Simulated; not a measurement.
# H₇NO₃Si₂: a spread of methods and bases

Aim: run H₇NO₃Si₂ under a spread of inputs, and see what each costs and gives.

Program: an electronic-structure code, Gaussian basis. Level of theory: the settings change from run to run. These are calculated values, not measurements.

## Step 1: The geometry

The structure was relaxed beforehand with PBE0-D4 in a triple-zeta def2 set.

13 atoms, charge 0, spin multiplicity 1.

Atoms are counted from 1 here; the program's logs count them from 0.

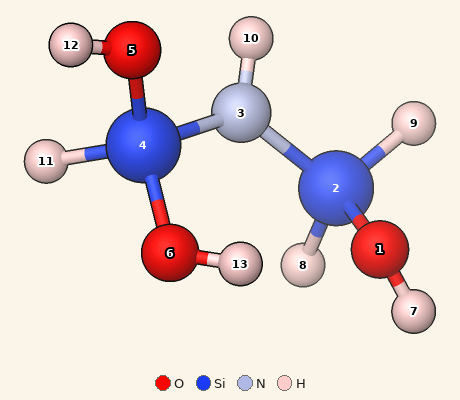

The structure; oxygen red, silicon blue, nitrogen light blue, hydrogen pink; atoms are numbered from 1 in the order of the file.

## Step 2: HSE06/aug-cc-pVDZ

File in.yaml:

```yaml
crystal:
  periodic: [false, false, false]
  atoms:
    - {symbol: O, position_ang: [-0.302277, -0.598087, 2.034517]}
    - {symbol: Si, position_ang: [0.498146, -1.413021, 0.829054]}
    - {symbol: N, position_ang: [0.812050, -0.293456, -0.423335]}
    - {symbol: Si, position_ang: [-0.294697, 0.819327, -1.124493]}
    - {symbol: O, position_ang: [0.572904, 2.201875, -1.293573]}
    - {symbol: O, position_ang: [-1.602646, 0.907700, -0.151127]}
    - {symbol: H, position_ang: [-0.840971, -1.130267, 2.623098]}
    - {symbol: H, position_ang: [-0.381344, -2.536819, 0.410384]}
    - {symbol: H, position_ang: [1.802594, -1.947528, 1.297231]}
    - {symbol: H, position_ang: [1.785115, -0.138945, -0.644271]}
    - {symbol: H, position_ang: [-0.830149, 0.433179, -2.448974]}
    - {symbol: H, position_ang: [0.219079, 2.869828, -1.882189]}
    - {symbol: H, position_ang: [-1.417303, 0.791513, 0.788475]}
basis:
  gaussian: {orbitals: aug-cc-pVDZ}
hamiltonian: {xc: {name: HSE06}}
output: {forces: true}
```

Launch:

```console
$ dft run in.yaml --threads 2 --pin off --events-out ev --progress --plain --max-ram 32768MiB --backend cpu
```

Output (excerpt; [...] marks lines left out):

```text
Functional definition: HSE06
  name "HSE06"
  cite "Heyd, Scuseria & Ernzerhof, J. Chem. Phys. 118, 8207 (2003) doi:10.1063/1.1564060"
  cite "Krukau, Vydrov, Izmaylov & Scuseria, J. Chem. Phys. 125, 224106 (2006) doi:10.1063/1.2404663"
  cite "Heyd & Scuseria, J. Chem. Phys. 120, 7274 (2004) doi:10.1063/1.1668634"
  cite "Ernzerhof & Perdew, J. Chem. Phys. 109, 3313 (1998) doi:10.1063/1.476928"
  cite "Perdew, Burke & Ernzerhof, Phys. Rev. Lett. 77, 3865 (1996) doi:10.1103/PhysRevLett.77.3865"
  parent pbe
[...]
  # The whole range is PBE's own exchange, as in plane waves. The composition of these papers is wPBEh.
[...]
2028 factors; integrals over basis functions are off by at most 8.9e-4 eV
240 factors; integrals over basis functions are off by at most 4.0e-7 eV
[...]
mean field -23490.78084316 eV, -863.2702733631 hartree, gradient 2.4e-5 eV, S^2 0.000000; 0 other end points of the search recorded, 0 dependent functions left out
[...]
reference -23490.78093587 eV, -863.2702767700 hartree; 33, 33 occupied and 176, 176 virtual orbitals, 2028 factors
Total energy: -23490.78093587 eV, -863.2702767700 hartree
Atom 0 at    -0.302277    -0.598087     2.034517 Å, force    -0.538299     0.675337     0.863709 eV/Å
Atom 1 at     0.498146    -1.413021     0.829054 Å, force     0.367474    -0.982173    -0.323452 eV/Å
Atom 2 at     0.812050    -0.293456    -0.423335 Å, force     0.489890     0.100176    -0.235814 eV/Å
Atom 3 at    -0.294697     0.819327    -1.124493 Å, force    -0.044137    -0.635774    -0.768517 eV/Å
Atom 4 at     0.572904     2.201875    -1.293573 Å, force     0.734755     1.005865    -0.068448 eV/Å
Atom 5 at    -1.602646     0.907700    -0.151127 Å, force    -1.100878     0.079670     0.695763 eV/Å
Atom 6 at    -0.840971    -1.130267     2.623098 Å, force    -0.047709    -0.041913     0.059968 eV/Å
Atom 7 at    -0.381344    -2.536819     0.410384 Å, force    -0.129182    -0.154314    -0.066264 eV/Å
Atom 8 at     1.802594    -1.947528     1.297231 Å, force     0.188383    -0.062522     0.066432 eV/Å
Atom 9 at     1.785115    -0.138945    -0.644271 Å, force     0.172658     0.023634    -0.047039 eV/Å
Atom 10 at    -0.830149     0.433179    -2.448974 Å, force    -0.087721    -0.053383    -0.194612 eV/Å
Atom 11 at     0.219079     2.869828    -1.882189 Å, force    -0.030426     0.060678    -0.055129 eV/Å
Atom 12 at    -1.417303     0.791513     0.788475 Å, force     0.025192    -0.015282     0.073401 eV/Å
Dipole moment:     0.092767    -0.158386     0.096909 e Å
```

It took 9.5 s on 2 threads of AMD EPYC 7R13, shared host; peak memory 0.85 GiB.

Largest force 1.305 eV/Å, dipole 1.00 D.

## Step 3: r2SCAN50/def2-mTZVPP

Options: a grid of angular degree 11.

Edit in.yaml of step 2 so:

```diff
@@ -17,4 +17,4 @@
 basis:
-  gaussian: {orbitals: aug-cc-pVDZ}
-hamiltonian: {xc: {name: HSE06}}
+  gaussian: {orbitals: def2-mTZVPP, final_grid: {core_spheres: 5, valence_spheres: 4, degree: 11}}
+hamiltonian: {xc: {name: r2SCAN50}}
 output: {forces: true}
```

The command is unchanged.

Output (excerpt; [...] marks lines left out):

```text
Functional definition: r2SCAN50
  name "r2SCAN50"
  cite "Bursch, Neugebauer, Ehlert & Grimme, J. Chem. Phys. 156, 134105 (2022) doi:10.1063/5.0086040"
  cite "Furness, Kaplan, Ning, Perdew & Sun, J. Phys. Chem. Lett. 11, 8208 (2020) doi:10.1021/acs.jpclett.0c02405"
  cite "Furness, Kaplan, Ning, Perdew & Sun, J. Phys. Chem. Lett. 11, 9248 (2020) doi:10.1021/acs.jpclett.0c03077"
  parent r2scan
[...]
1701 factors; integrals over basis functions are off by at most 1.1e-3 eV
[...]
mean field -23501.94244185 eV, -863.6804545491 hartree, gradient 2.4e-5 eV, S^2 0.000000; 0 other end points of the search recorded, 0 dependent functions left out
[...]
reference -23501.94244775 eV, -863.6804547659 hartree; 33, 33 occupied and 152, 152 virtual orbitals, 1701 factors
Total energy: -23501.94244775 eV, -863.6804547659 hartree
[...]
Atom 3 at    -0.294697     0.819327    -1.124493 Å, force     0.021389    -0.082905     0.080823 eV/Å
Atom 4 at     0.572904     2.201875    -1.293573 Å, force    -0.461931     0.044417    -0.301372 eV/Å
Atom 5 at    -1.602646     0.907700    -0.151127 Å, force     0.555047    -0.017574     0.267247 eV/Å
Atom 6 at    -0.840971    -1.130267     2.623098 Å, force     0.284674     0.346301    -0.288890 eV/Å
Atom 7 at    -0.381344    -2.536819     0.410384 Å, force     0.149391     0.171463     0.075859 eV/Å
Atom 8 at     1.802594    -1.947528     1.297231 Å, force    -0.226490     0.093611    -0.060464 eV/Å
Atom 9 at     1.785115    -0.138945    -0.644271 Å, force    -0.419507    -0.062901     0.090401 eV/Å
Atom 10 at    -0.830149     0.433179    -2.448974 Å, force     0.119208     0.095689     0.223255 eV/Å
Atom 11 at     0.219079     2.869828    -1.882189 Å, force     0.211611    -0.308997     0.356784 eV/Å
Atom 12 at    -1.417303     0.791513     0.788475 Å, force    -0.198191     0.014564    -0.461183 eV/Å
Dipole moment:     0.094891    -0.175993     0.096372 e Å
```

It took 6 s on 2 threads of AMD EPYC 7R13, shared host; peak memory 0.54 GiB.

Largest force 0.616 eV/Å, dipole 1.07 D.

## Step 4: CAM-B3LYP/pcseg-2

Set apart from the defaults: unrestricted orbitals, D3(BJ) with three-body dispersion.

Edit in.yaml of step 3 so:

```diff
@@ -17,4 +17,4 @@
 basis:
-  gaussian: {orbitals: def2-mTZVPP, final_grid: {core_spheres: 5, valence_spheres: 4, degree: 11}}
-hamiltonian: {xc: {name: r2SCAN50}}
-output: {forces: true}
+  gaussian: {orbitals: pcseg-2}
+magnetization: {spin_polarized: true, initial_magnetization: 0}
+hamiltonian: {xc: {name: CAM-B3LYP}, dispersion: d3bjatm}
```

Launch:

```console
$ dft run in.yaml --threads 2 --pin off --events-out ev --progress --plain --max-ram 32768MiB --backend cuda --devices 0, --max-vram 18GiB
```

Output (excerpt; [...] marks lines left out):

```text
Functional definition: CAM-B3LYP
  name "CAM-B3LYP"
  cite "Yanai, Tew & Handy, Chem. Phys. Lett. 393, 51 (2004) doi:10.1016/j.cplett.2004.06.011"
  cite "Iikura, Tsuneda, Yanai & Hirao, J. Chem. Phys. 115, 3540 (2001) doi:10.1063/1.1383587"
  cite "Becke, Phys. Rev. A 38, 3098 (1988) doi:10.1103/PhysRevA.38.3098"
  cite "Lee, Yang & Parr, Phys. Rev. B 37, 785 (1988) doi:10.1103/PhysRevB.37.785"
  cite "Vosko, Wilk & Nusair, Can. J. Phys. 58, 1200 (1980) doi:10.1139/p80-159"
[...]
  # Exact exchange under (alpha + beta erf(omega r))/r, Becke's under what is left of 1/r.
[...]
1544 factors; their error is unknown
376 factors; integrals over basis functions are off by at most 1.1e-5 eV
[...]
mean field -23508.78398253 eV, -863.9318765319 hartree, gradient 5.0e-5 eV, S^2 0.000000; 0 other end points of the search recorded, 0 dependent functions left out
reference -23508.78414796 eV, -863.9318826113 hartree; 33, 33 occupied and 253, 253 virtual orbitals, 1544 factors
Total energy: -23509.04201200 eV, -863.9413589401 hartree
```

Wall time 10 s (1 × H100 (card shared with other runs) with 2 threads of AMD EPYC 7R13, shared host); peak host memory 0.9 GiB.

⟨S²⟩ 0.000.

## Step 5: wB97X-V/def2-TZVPP

This run has multiplicity 3, restricted open-shell orbitals, atoms shaken by 0.08 Å, density fitting with cc-pVTZ-jkfit, high accuracy.

File in.yaml:

```yaml
crystal:
  periodic: [false, false, false]
  atoms:
    - {symbol: O, position_ang: [-0.341942, -0.673830, 2.114562]}
    - {symbol: Si, position_ang: [0.486249, -1.440690, 0.777642]}
    - {symbol: N, position_ang: [0.860518, -0.169831, -0.402461]}
    - {symbol: Si, position_ang: [-0.121726, 0.764146, -0.983590]}
    - {symbol: O, position_ang: [0.452954, 2.294836, -1.328689]}
    - {symbol: O, position_ang: [-1.680061, 0.893572, -0.205072]}
    - {symbol: H, position_ang: [-0.721958, -1.007027, 2.631035]}
    - {symbol: H, position_ang: [-0.419869, -2.444961, 0.539720]}
    - {symbol: H, position_ang: [1.724708, -1.891764, 1.322482]}
    - {symbol: H, position_ang: [1.817749, -0.160653, -0.704999]}
    - {symbol: H, position_ang: [-0.706143, 0.482325, -2.486279]}
    - {symbol: H, position_ang: [0.196205, 2.918020, -1.793303]}
    - {symbol: H, position_ang: [-1.347418, 0.759302, 0.973845]}
basis:
  gaussian: {orbitals: def2-TZVPP, fitting: {mean_field: cc-pVTZ-jkfit}}
magnetization: {spin_polarized: false, initial_magnetization: 2}
hamiltonian: {xc: {name: wB97X-V}}
accuracy: high
```

The command is unchanged.

Output (excerpt; [...] marks lines left out):

```text
Functional definition: wB97X-V
  name "wB97X-V"
  cite "Mardirossian & Head-Gordon, Phys. Chem. Chem. Phys. 16, 9904 (2014) doi:10.1039/C3CP54374A"
  cite "Becke, J. Chem. Phys. 107, 8554 (1997) doi:10.1063/1.475007"
  cite "Vydrov & Van Voorhis, J. Chem. Phys. 133, 244103 (2010) doi:10.1063/1.3521275"
[...]
      + integral(e_c_pw_opposite_spin*poly(b97_u_opposite, cos0, cos1)) + vv10(b, c)
768 factors; integrals over basis functions are off by at most 9.9e-1 eV
768 factors; integrals over basis functions are off by at most 1.7e-7 eV
[...]
mean field -23492.07848355 eV, -863.3179607679 hartree, gradient 2.4e-8 eV, S^2 2.000000; 6 other end points of the search recorded, 0 dependent functions left out
reference -23492.07848346 eV, -863.3179607646 hartree; 34, 32 occupied and 272, 274 virtual orbitals, 768 factors
Total energy: -23492.07848346 eV, -863.3179607646 hartree
```

Wall time 23 s (1 × H100 (card shared with other runs) with 2 threads of AMD EPYC 7R13, shared host); peak host memory 1.3 GiB.

## Step 6: HF/STO-3G

This run has multiplicity 3.

File in.yaml:

```yaml
crystal:
  periodic: [false, false, false]
  atoms:
    - {symbol: O, position_ang: [-0.302277, -0.598087, 2.034517]}
    - {symbol: Si, position_ang: [0.498146, -1.413021, 0.829054]}
    - {symbol: N, position_ang: [0.812050, -0.293456, -0.423335]}
    - {symbol: Si, position_ang: [-0.294697, 0.819327, -1.124493]}
    - {symbol: O, position_ang: [0.572904, 2.201875, -1.293573]}
    - {symbol: O, position_ang: [-1.602646, 0.907700, -0.151127]}
    - {symbol: H, position_ang: [-0.840971, -1.130267, 2.623098]}
    - {symbol: H, position_ang: [-0.381344, -2.536819, 0.410384]}
    - {symbol: H, position_ang: [1.802594, -1.947528, 1.297231]}
    - {symbol: H, position_ang: [1.785115, -0.138945, -0.644271]}
    - {symbol: H, position_ang: [-0.830149, 0.433179, -2.448974]}
    - {symbol: H, position_ang: [0.219079, 2.869828, -1.882189]}
    - {symbol: H, position_ang: [-1.417303, 0.791513, 0.788475]}
basis:
  gaussian: {orbitals: STO-3G}
magnetization: {spin_polarized: true, initial_magnetization: 2}
hamiltonian: {xc: {name: HF}}
```

Launch:

```console
$ dft run in.yaml --threads 2 --pin off --events-out ev --progress --plain --max-ram 32768MiB --backend cpu
```

Output:

```text
Functional definition: HF
  name "HF"
  cite "Fock, Z. Phys. 61, 126 (1930) doi:10.1007/BF01340294"
  parent pbe
  exchange = exact_x
  correlation = 0
578 factors; integrals over basis functions are off by at most 3.3e-5 eV
mean field evaluation 1: about -23131.3714 eV, gradient 2.5e1 eV
mean field evaluation 2: about -23131.5905 eV, gradient 2.5e1 eV
mean field evaluation 4: about -23137.5122 eV, gradient 2.9e0 eV
mean field evaluation 8: about -23137.8739 eV, gradient 1.0e-1 eV
mean field evaluation 16: about -23134.0961 eV, gradient 8.8e0 eV
mean field -23137.87118790 eV, -850.3010827428 hartree, gradient 7.2e-5 eV, S^2 2.003528; 0 other end points of the search recorded, 0 dependent functions left out
reference -23137.87118790 eV, -850.3010827428 hartree; 34, 32 occupied and 11, 13 virtual orbitals, 578 factors
Total energy: -23137.87118790 eV, -850.3010827428 hartree
```

Wall time 0.45 s (2 threads of AMD EPYC 7R13, shared host).

⟨S²⟩ 2.004.

(Continued in part 2 of 2.)
